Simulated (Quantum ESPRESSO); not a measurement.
**E(q) of MnPd from supercells**

Aim: the energy of flat spin spirals of MnPd that close within a few cells.

Main program and level: Quantum ESPRESSO 7.5; LDA; plane waves with GBRV 1.5 LDA potentials, no spin-orbit coupling, flat spiral in a supercell.

## (1) The structure

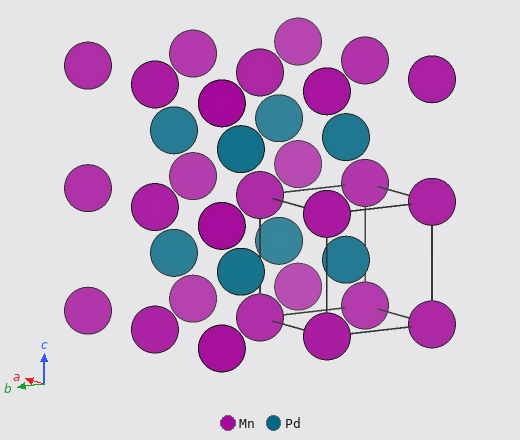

The cell as given, from a free direction (manganese purple, palladium blue). 2×2×2 cells are drawn. Some periodic images of atoms are drawn too.

The cell comes from Materials Project 2023-11-01, a database of computed structures, and need not be the stable phase.

## (2) Parallel moments, one cell

The input, pw.in:

```
&CONTROL
  calculation = 'scf'
  prefix = 'pwscf'
  outdir = './tmp'
  pseudo_dir = './pseudo'
  disk_io = 'nowf'
/
&SYSTEM
  ibrav = 0
  nat = 2
  ntyp = 2
  ecutwfc = 34
  ecutrho = 238
  nbnd = 46
  occupations = 'smearing'
  smearing = 'fd'
  degauss = 0.00734986
  noncolin = .true.
  starting_magnetization(1) = 0.2333
  angle1(1) = 90
  angle2(1) = 0
  starting_magnetization(2) = 0
/
&ELECTRONS
  conv_thr = 2d-08
  electron_maxstep = 150
  mixing_beta = 0.3
/
ATOMIC_SPECIES
Mn     54.9380 mn_lda_v1.5.uspp.F.UPF
Pd    106.4200 pd_lda_v1.4.uspp.F.UPF
CELL_PARAMETERS angstrom
   3.1101250800    0.0000000000    0.0000000000
   0.0000000000    3.1101250800    0.0000000000
   0.0000000000    0.0000000000    3.1101250800
ATOMIC_POSITIONS crystal
Mn      0.0000000000    0.0000000000    0.0000000000
Pd      0.5000000000    0.5000000000    0.5000000000
K_POINTS automatic
12 6 6 0 0 0
```

Launch:

```bash
> OMP_NUM_THREADS=1 mpirun -n 4 pw.x -nk 4 -in pw.in > pw.out
```

The program printed:

```text
Program PWSCF v.7.5 starts

     Message from routine setup:
     using ibrav=0 with symmetry is DISCOURAGED, use correct ibrav instead

     K-points division:     npool     =       4
     Subspace diagonalization in iterative solution of the eigenvalue problem:

     G-vector sticks info
     --------------------
     sticks:   dense  smooth     PW     G-vecs:    dense   smooth      PW
     Sum         665     373    121                12557     5449    1021

     Using Slab Decomposition

     bravais-lattice index     =            0
     lattice parameter (alat)  =       5.8773  a.u.
     unit-cell volume          =     203.0160 (a.u.)^3
     number of atoms/cell      =            2
     number of atomic types    =            2
     number of electrons       =        31.00
     number of Kohn-Sham states=           46
     kinetic-energy cutoff     =      34.0000  Ry
     charge density cutoff     =     238.0000  Ry
     scf convergence threshold =      2.0E-08
     mixing beta               =       0.3000
     number of iterations used =            8  plain     mixing
     Exchange-correlation=  SLA  PZ   NOGX NOGC
                           (   1   1   0   0   0   0   0)
     Noncollinear calculation without spin-orbit

     celldm(1)=   5.877285  celldm(2)=   0.000000  celldm(3)=   0.000000
     celldm(4)=   0.000000  celldm(5)=   0.000000  celldm(6)=   0.000000

     crystal axes: (cart. coord. in units of alat)
               a(1) = (   1.000000   0.000000   0.000000 )
               a(2) = (   0.000000   1.000000   0.000000 )
               a(3) = (   0.000000   0.000000   1.000000 )

     reciprocal axes: (cart. coord. in units 2 pi/alat)
               b(1) = (  1.000000  0.000000  0.000000 )
               b(2) = (  0.000000  1.000000  0.000000 )
               b(3) = (  0.000000  0.000000  1.000000 )

     PseudoPot. # 1 for Mn read from file:
     mn_lda_v1.5.uspp.F.UPF
     Pseudo is Ultrasoft + core correction, Zval = 15.0
     Generated by new atomic code, or converted to UPF format
     Using radial grid of  859 points,  6 beta functions with:
                l(1) =   0
                l(2) =   0
                l(3) =   1
                l(4) =   1
                l(5) =   2
                l(6) =   2
     Q(r) pseudized with  8 coefficients,  rinner =    0.950   0.950   0.950
                                                       0.950   0.950

     PseudoPot. # 2 for Pd read from file:
     pd_lda_v1.4.uspp.F.UPF
     Pseudo is Ultrasoft + core correction, Zval = 16.0
     Generated by new atomic code, or converted to UPF format
     Using radial grid of  887 points,  6 beta functions with:
                l(1) =   0
                l(2) =   0
                l(3) =   1
                l(4) =   1
                l(5) =   2
                l(6) =   2
     Q(r) pseudized with  8 coefficients,  rinner =    1.130   1.130   1.130
                                                       1.130   1.130

     atomic species   valence    mass     pseudopotential
     Mn               15.00    54.93800     Mn( 1.00)
     Pd               16.00   106.42000     Pd( 1.00)

     16 Sym. Ops., with inversion, found

   Cartesian axes

     site n.     atom                  positions (alat units)
         1        Mn     tau(   1) = (   0.0000000   0.0000000   0.0000000  )
         2        Pd     tau(   2) = (   0.5000000   0.5000000   0.5000000  )

     number of k points=   118  Fermi-Dirac smearing, width (Ry)=  0.0073

     Number of k-points >= 100: set verbosity='high' to print them.

     Dense  grid:    12557 G-vectors     FFT dimensions: (  30,  30,  30)

     Smooth grid:     5449 G-vectors     FFT dimensions: (  24,  24,  24)

     Check: negative core charge=   -0.000022
     Generating pointlists ...
     new r_m :   0.3572 (alat units)  2.0996 (a.u.) for type    1
     new r_m :   0.3572 (alat units)  2.0996 (a.u.) for type    2

     Initial potential from superposition of free atoms

     starting charge      29.9999, renormalised to      31.0000

     negative rho (up, down):  7.801E-02 0.000E+00

 ==============================================================================
     atom number    1 relative position :    0.0000   0.0000   0.0000
     charge :    13.716414  (integrated on a sphere of radius 0.357)
     magnetization :          3.163942    0.000000    0.000000
     magnetization/charge:    0.230668    0.000000    0.000000
     polar coord.: r, theta, phi [deg] :     3.163942   90.000000    0.000000

 ==============================================================================

 ==============================================================================
     atom number    2 relative position :    0.5000   0.5000   0.5000
     charge :    14.942914  (integrated on a sphere of radius 0.357)
     magnetization :          0.061414    0.000000    0.000000
     magnetization/charge:    0.004110    0.000000    0.000000
     polar coord.: r, theta, phi [deg] :     0.061414   90.000000    0.000000

 ==============================================================================
     Starting wfcs are   50 randomized atomic wfcs

     Self-consistent Calculation

     iteration #  1     ecut=    34.00 Ry     beta= 0.30
     Davidson diagonalization with overlap
     ethr =  1.00E-02,  avg # of iterations =  3.6

     negative rho (up, down):  7.700E-02 0.000E+00

     total energy              =    -408.90565767 Ry
     estimated scf accuracy    <       4.14392981 Ry

     total magnetization       =     3.24     0.00     0.00 Bohr mag/cell
     absolute magnetization    =     3.24 Bohr mag/cell

     iteration #  2     ecut=    34.00 Ry     beta= 0.30
     Davidson diagonalization with overlap
     ethr =  1.00E-02,  avg # of iterations =  2.0

     negative rho (up, down):  7.814E-02 0.000E+00

     total energy              =    -409.43800251 Ry
     estimated scf accuracy    <       4.08858143 Ry

     total magnetization       =     2.37    -0.00     0.00 Bohr mag/cell
     absolute magnetization    =     2.41 Bohr mag/cell

     iteration #  3     ecut=    34.00 Ry     beta= 0.30
     Davidson diagonalization with overlap
     ethr =  1.00E-02,  avg # of iterations =  1.7

     negative rho (up, down):  7.836E-02 0.000E+00

     total energy              =    -409.94673911 Ry
     estimated scf accuracy    <       0.09020670 Ry

     total magnetization       =     4.09    -0.00    -0.00 Bohr mag/cell
     absolute magnetization    =     4.11 Bohr mag/cell

     [... further iterations left out ...]

     iteration #  9     ecut=    34.00 Ry     beta= 0.30
     Davidson diagonalization with overlap
     ethr =  1.17E-07,  avg # of iterations =  2.0

     negative rho (up, down):  7.922E-02 0.000E+00

     total energy              =    -409.96961898 Ry
     estimated scf accuracy    <       0.00001539 Ry

     total magnetization       =     4.36    -0.00    -0.00 Bohr mag/cell
     absolute magnetization    =     4.40 Bohr mag/cell

     iteration # 10     ecut=    34.00 Ry     beta= 0.30
     Davidson diagonalization with overlap
     ethr =  4.97E-08,  avg # of iterations =  2.1

     negative rho (up, down):  7.921E-02 0.000E+00

     total energy              =    -409.96962187 Ry
     estimated scf accuracy    <       0.00000086 Ry

     total magnetization       =     4.37     0.00     0.00 Bohr mag/cell
     absolute magnetization    =     4.41 Bohr mag/cell

     iteration # 11     ecut=    34.00 Ry     beta= 0.30
     Davidson diagonalization with overlap
     ethr =  2.79E-09,  avg # of iterations =  1.8

     negative rho (up, down):  7.921E-02 0.000E+00

     total energy              =    -409.96962205 Ry
     estimated scf accuracy    <       0.00000003 Ry

     total magnetization       =     4.37     0.00     0.00 Bohr mag/cell
     absolute magnetization    =     4.41 Bohr mag/cell

     iteration # 12     ecut=    34.00 Ry     beta= 0.30
     Davidson diagonalization with overlap
     ethr =  1.12E-10,  avg # of iterations =  2.1

     negative rho (up, down):  7.921E-02 0.000E+00

 ==============================================================================
     atom number    1 relative position :    0.0000   0.0000   0.0000
     charge :    13.508969  (integrated on a sphere of radius 0.357)
     magnetization :          3.852729    0.000000    0.000000
     magnetization/charge:    0.285198    0.000000    0.000000
     polar coord.: r, theta, phi [deg] :     3.852729   90.000000    0.000000

 ==============================================================================

 ==============================================================================
     atom number    2 relative position :    0.5000   0.5000   0.5000
     charge :    14.322727  (integrated on a sphere of radius 0.357)
     magnetization :          0.354852    0.000000    0.000000
     magnetization/charge:    0.024775    0.000000    0.000000
     polar coord.: r, theta, phi [deg] :     0.354852   90.000000    0.000000

 ==============================================================================

     End of self-consistent calculation

     Number of k-points >= 100: set verbosity='high' to print the bands.

     the Fermi energy is    16.1934 ev

!    total energy              =    -409.96962206 Ry
     estimated scf accuracy    <          3.8E-09 Ry
     smearing contrib. (-TS)   =      -0.00288275 Ry
     internal energy E=F+TS    =    -409.96673930 Ry

     The total energy is F=E-TS. E is the sum of the following terms:
     one-electron contribution =    -148.55622544 Ry
     hartree contribution      =      93.71778150 Ry
     xc contribution           =     -57.42800209 Ry
     ewald contribution        =    -297.70029327 Ry

     total magnetization       =     4.37    -0.00     0.00 Bohr mag/cell
     absolute magnetization    =     4.41 Bohr mag/cell

     convergence has been achieved in  12 iterations

=------------------------------------------------------------------------------=
   JOB DONE.
=------------------------------------------------------------------------------=
```

The job ended after 31 s (4 MPI ranks of Arm Neoverse V2, shared host; peak memory 0.38 GiB; 2.1 min of CPU time).

Spin moment in the atom's sphere by atom:

```csv
atom,x (μB),y (μB),z (μB),size
Mn1,3.85,0.00,0.00,3.85
Pd2,0.35,0.00,0.00,0.35
```

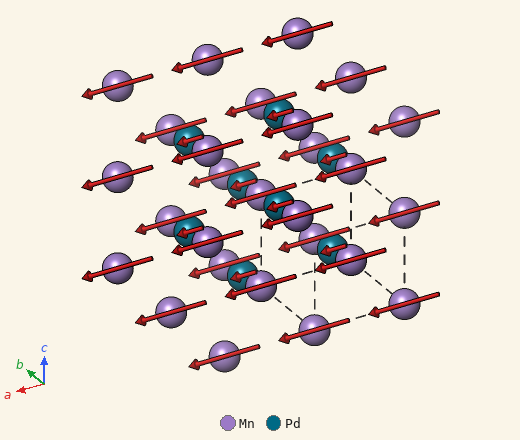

Spin moment in the atom's sphere as arrows, the longest 3.85 μB. Each arrow also spans its atom, so small moments look longer than they are. 2×2×2 cells are drawn. Some periodic images of atoms are drawn too.

Numbers from this step:

- smearing term TS: 0.03922 eV
- magnetization: 4.367, 0, 0 μB
- absolute magnetization: 4.405 μB
- final state: ferromagnetic

## (3) One turn in 2 cells along the input cell's a

Neighbouring cells are turned by 180° in the xy plane; the cell holds 4 atoms.

The input, pw.in:

```
&CONTROL
  calculation = 'scf'
  prefix = 'pwscf'
  outdir = './tmp'
  pseudo_dir = './pseudo'
  disk_io = 'nowf'
/
&SYSTEM
  ibrav = 0
  nat = 4
  ntyp = 4
  ecutwfc = 34
  ecutrho = 238
  nbnd = 82
  occupations = 'smearing'
  smearing = 'fd'
  degauss = 0.00734986
  noncolin = .true.
  starting_magnetization(1) = 0.2333
  angle1(1) = 90
  angle2(1) = 0
  starting_magnetization(2) = 0.2333
  angle1(2) = 90
  angle2(2) = 180
  starting_magnetization(3) = 0
  starting_magnetization(4) = 0
/
&ELECTRONS
  conv_thr = 4d-08
  electron_maxstep = 150
  mixing_beta = 0.3
/
ATOMIC_SPECIES
Mn1    54.9380 mn_lda_v1.5.uspp.F.UPF
Mn2    54.9380 mn_lda_v1.5.uspp.F.UPF
Pd1   106.4200 pd_lda_v1.4.uspp.F.UPF
Pd2   106.4200 pd_lda_v1.4.uspp.F.UPF
CELL_PARAMETERS angstrom
   6.2202501600    0.0000000000    0.0000000000
   0.0000000000    3.1101250800    0.0000000000
   0.0000000000    0.0000000000    3.1101250800
ATOMIC_POSITIONS crystal
Mn1     0.0000000000    0.0000000000    0.0000000000
Mn2     0.5000000000    0.0000000000    0.0000000000
Pd1     0.2500000000    0.5000000000    0.5000000000
Pd2     0.7500000000    0.5000000000    0.5000000000
K_POINTS automatic
6 6 6 0 0 0
```

The program printed:

```text
     [... lines left out ...]
Program PWSCF v.7.5 starts
     [... lines left out ...]
     number of atoms/cell      =            4
     [... lines left out ...]
     number of electrons       =        62.00
     number of Kohn-Sham states=           82
     kinetic-energy cutoff     =      34.0000  Ry
     charge density cutoff     =     238.0000  Ry
     scf convergence threshold =      4.0E-08
     [... lines left out ...]
     Noncollinear calculation without spin-orbit
     [... lines left out ...]
      8 Sym. Ops. (no inversion) found
     [... lines left out ...]
     number of k points=    42  Fermi-Dirac smearing, width (Ry)=  0.0073
     [... lines left out ...]
     iteration # 14     ecut=    34.00 Ry     beta= 0.30
     [... lines left out ...]
     atom number    1 relative position :    0.0000   0.0000   0.0000
     [... lines left out ...]
     magnetization :          3.796527   -0.000000   -0.000000
     [... lines left out ...]
     atom number    2 relative position :    0.5000   0.0000   0.0000
     [... lines left out ...]
     magnetization :         -3.796532    0.000000    0.000000
     [... lines left out ...]
     atom number    3 relative position :    0.2500   0.2500   0.2500
     [... lines left out ...]
     magnetization :         -0.000001   -0.000000   -0.000000
     [... lines left out ...]
     atom number    4 relative position :    0.7500   0.2500   0.2500
     [... lines left out ...]
     magnetization :         -0.000001   -0.000000   -0.000000
     [... lines left out ...]
     the Fermi energy is    16.1453 ev
!    total energy              =    -819.94145544 Ry
     estimated scf accuracy    <          3.5E-09 Ry
     smearing contrib. (-TS)   =      -0.00728345 Ry
     [... lines left out ...]
     total magnetization       =    -0.00    -0.00    -0.00 Bohr mag/cell
     absolute magnetization    =     8.12 Bohr mag/cell
     convergence has been achieved in  14 iterations
```

Wall time 61 s (4 MPI ranks); peak memory 0.55 GiB; 4 min of CPU time.

Spin moment in the atom's sphere by atom:

```csv
atom,x (μB),y (μB),z (μB),size
Mn1,3.80,0.00,0.00,3.80
Mn2,-3.80,0.00,0.00,3.80
Pd3,0.00,0.00,0.00,0.00
Pd4,0.00,0.00,0.00,0.00
```

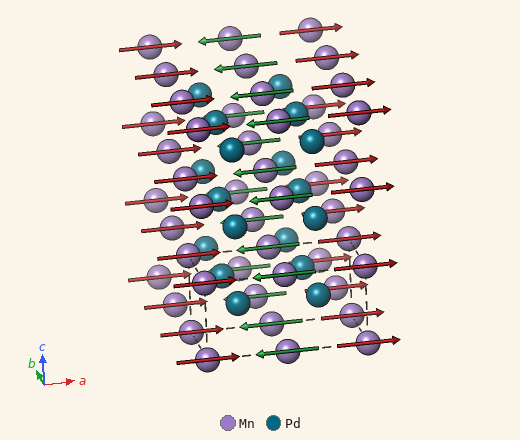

Spin moment in the atom's sphere as arrows, the longest 3.80 μB. The two directions have two colours. 1×3×3 cells are drawn. Some periodic images of atoms are drawn too.

This step gave:

* smearing term TS: 0.09910 eV
* magnetization: 0, 0, 0 μB
* absolute magnetization: 8.122 μB
* final state: antiferromagnetic

## (4) One turn in 3 cells along the input cell's a

Neighbouring cells are turned by 120° in the xy plane; the cell holds 6 atoms.

The input, pw.in:

```
&CONTROL
  calculation = 'scf'
  prefix = 'pwscf'
  outdir = './tmp'
  pseudo_dir = './pseudo'
  disk_io = 'nowf'
/
&SYSTEM
  ibrav = 0
  nat = 6
  ntyp = 6
  ecutwfc = 34
  ecutrho = 238
  nbnd = 118
  occupations = 'smearing'
  smearing = 'fd'
  degauss = 0.00734986
  noncolin = .true.
  starting_magnetization(1) = 0.2333
  angle1(1) = 90
  angle2(1) = 0
  starting_magnetization(2) = 0.2333
  angle1(2) = 90
  angle2(2) = 120
  starting_magnetization(3) = 0.2333
  angle1(3) = 90
  angle2(3) = -120
  starting_magnetization(4) = 0
  starting_magnetization(5) = 0
  starting_magnetization(6) = 0
/
&ELECTRONS
  conv_thr = 6d-08
  electron_maxstep = 150
  mixing_beta = 0.3
/
ATOMIC_SPECIES
Mn1    54.9380 mn_lda_v1.5.uspp.F.UPF
Mn2    54.9380 mn_lda_v1.5.uspp.F.UPF
Mn3    54.9380 mn_lda_v1.5.uspp.F.UPF
Pd1   106.4200 pd_lda_v1.4.uspp.F.UPF
Pd2   106.4200 pd_lda_v1.4.uspp.F.UPF
Pd3   106.4200 pd_lda_v1.4.uspp.F.UPF
CELL_PARAMETERS angstrom
   9.3303752400    0.0000000000    0.0000000000
   0.0000000000    3.1101250800    0.0000000000
   0.0000000000    0.0000000000    3.1101250800
ATOMIC_POSITIONS crystal
Mn1     0.0000000000    0.0000000000    0.0000000000
Mn2     0.3333333333    0.0000000000    0.0000000000
Mn3     0.6666666667    0.0000000000    0.0000000000
Pd1     0.1666666667    0.5000000000    0.5000000000
Pd2     0.5000000000    0.5000000000    0.5000000000
Pd3     0.8333333333    0.5000000000    0.5000000000
K_POINTS automatic
4 6 6 0 0 0
```

The program printed:

```text
     [... lines left out ...]
Program PWSCF v.7.5 starts
     [... lines left out ...]
     number of atoms/cell      =            6
     [... lines left out ...]
     number of electrons       =        93.00
     number of Kohn-Sham states=          118
     kinetic-energy cutoff     =      34.0000  Ry
     charge density cutoff     =     238.0000  Ry
     scf convergence threshold =      6.0E-08
     [... lines left out ...]
     Noncollinear calculation without spin-orbit
     [... lines left out ...]
      2 Sym. Ops. (no inversion) found
     [... lines left out ...]
     number of k points=    84  Fermi-Dirac smearing, width (Ry)=  0.0073
     [... lines left out ...]
     iteration # 17     ecut=    34.00 Ry     beta= 0.30
     [... lines left out ...]
     atom number    1 relative position :    0.0000   0.0000   0.0000
     [... lines left out ...]
     magnetization :          3.810777    0.000063    0.000000
     [... lines left out ...]
     atom number    2 relative position :    0.3333   0.0000   0.0000
     [... lines left out ...]
     magnetization :         -1.905407    3.300249   -0.000000
     [... lines left out ...]
     atom number    3 relative position :    0.6667   0.0000   0.0000
     [... lines left out ...]
     magnetization :         -1.905432   -3.300190   -0.000000
     [... lines left out ...]
     atom number    4 relative position :    0.1667   0.1667   0.1667
     [... lines left out ...]
     magnetization :          0.079307    0.137372   -0.000000
     [... lines left out ...]
     atom number    5 relative position :    0.5000   0.1667   0.1667
     [... lines left out ...]
     magnetization :         -0.158621    0.000002   -0.000000
     [... lines left out ...]
     atom number    6 relative position :    0.8333   0.1667   0.1667
     [... lines left out ...]
     magnetization :          0.079305   -0.137362    0.000000
     [... lines left out ...]
     the Fermi energy is    16.1570 ev
!    total energy              =   -1229.91179124 Ry
     estimated scf accuracy    <       0.00000004 Ry
     smearing contrib. (-TS)   =      -0.01053275 Ry
     [... lines left out ...]
     total magnetization       =    -0.00     0.00     0.00 Bohr mag/cell
     absolute magnetization    =    12.58 Bohr mag/cell
     convergence has been achieved in  17 iterations
```

Wall time 5.9 min (4 MPI ranks); peak memory 1.2 GiB; 24 min of CPU time.

Spin moment in the atom's sphere by atom:

```csv
atom,x (μB),y (μB),z (μB),size
Mn1,3.81,0.00,0.00,3.81
Mn2,-1.91,3.30,0.00,3.81
Mn3,-1.91,-3.30,0.00,3.81
Pd4,0.08,0.14,0.00,0.16
Pd5,-0.16,0.00,0.00,0.16
Pd6,0.08,-0.14,0.00,0.16
```

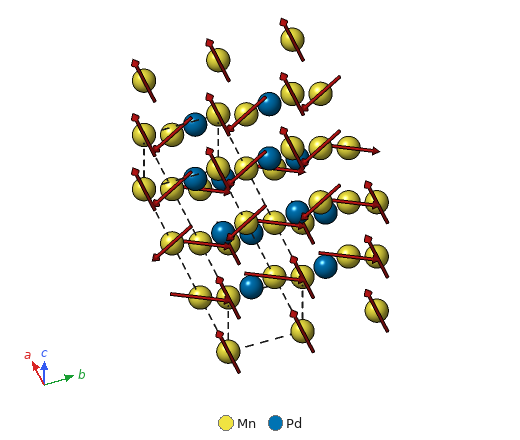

Spin moment in the atom's sphere as arrows, the longest 3.81 μB. 1×2×2 cells are drawn. Some periodic images of atoms are drawn too.

Numbers from this step:

* smearing term TS: 0.1433 eV
* magnetization: 0, 0, 0 μB
* absolute magnetization: 12.58 μB
* final state: non-collinear

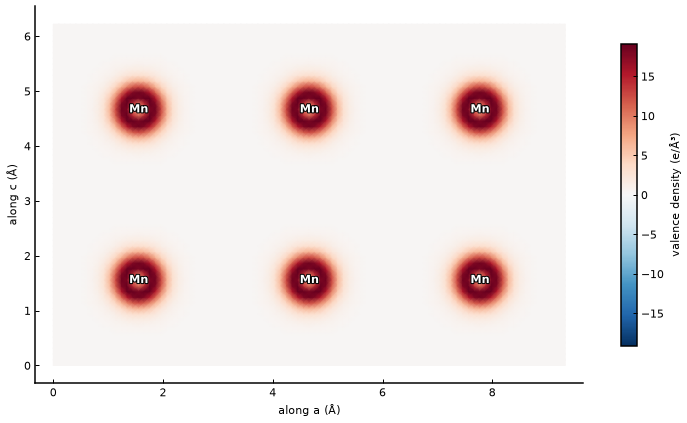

Valence density in the ac plane at fractional y = 0.000, with atoms of Mn within 0.2 Å of it. It is the smooth field of the valence electrons, not physical close to the nuclei. The map starts off the cell's origin, so that atoms lie inside it.

(Continued in part 2 of 2.)

[Logs and program files are shortened in this print: banners, set-up blocks, solver, clock and traceback lines can be left out without a mark of their own.]

[Logs are printed without paths, hosts, clocks, repeated set-up lines and the standing remarks that a program may print on its own settings, such as how far it seeks lower states.]

[Hosts, paths, dates, database ids (printed as entryN), source tags and the programs' standing remarks are cut or masked in the printed files.]

[Where a cell is said to come from a database of computed structures, the database is the Materials Project.]
